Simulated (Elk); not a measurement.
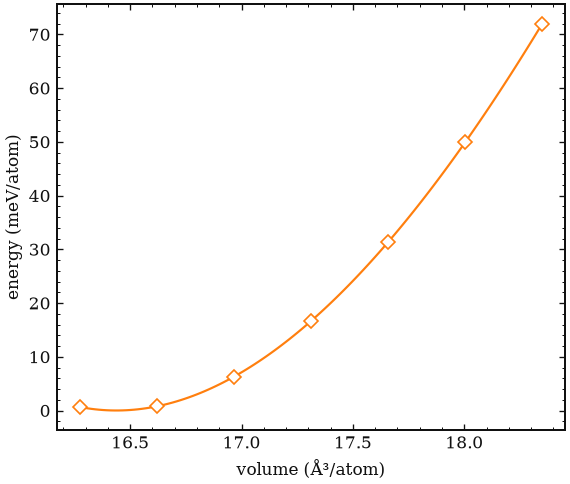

The picture above shows the energy against volume for Ti₃Ag, space group P4/mmm (No. 123).

Starting cell:
```
Ag Ti
1.0
     4.18700    0.00000    0.00000
     0.00000    4.18700    0.00000
     0.00000    0.00000    3.95000
Ag Ti
1 3
Direct
  0.00000 0.00000 0.00000
  0.50000 0.50000 0.00000
  0.50000 0.00000 0.50000
  0.00000 0.50000 0.50000
```

Calculation (Elk 11.2.3 (patched build)): all-electron LAPW DFT, no spin polarisation; energies at scaled volumes of the given cell, shape and fractions fixed, counted from the fit's minimum, third-order Birch-Murnaghan fit. Level: PBEsol.

k mesh 7×7×7; occupations Fermi–Dirac; smearing width 0.05 eV; potentials APW+lo converged; program settings rgkmax 10.

Q: What equilibrium volume and bulk modulus follow from the curve?

A: A third-order Birch–Murnaghan fit gives V0 = 16.44 Å³/atom, B0 = 126 GPa and B′ = 4.2.

Caveats: shape and atomic fractions are frozen while scaling, which makes layered, chain and framework solids too stiff.

Timing: the PBEsol equation of state behind this (4 atoms in its input) needed 20 min of wall time on 4 threads of Arm Neoverse V2. Command: `OMP_NUM_THREADS=4 elk`. The host was shared with other jobs, which can slow a run.
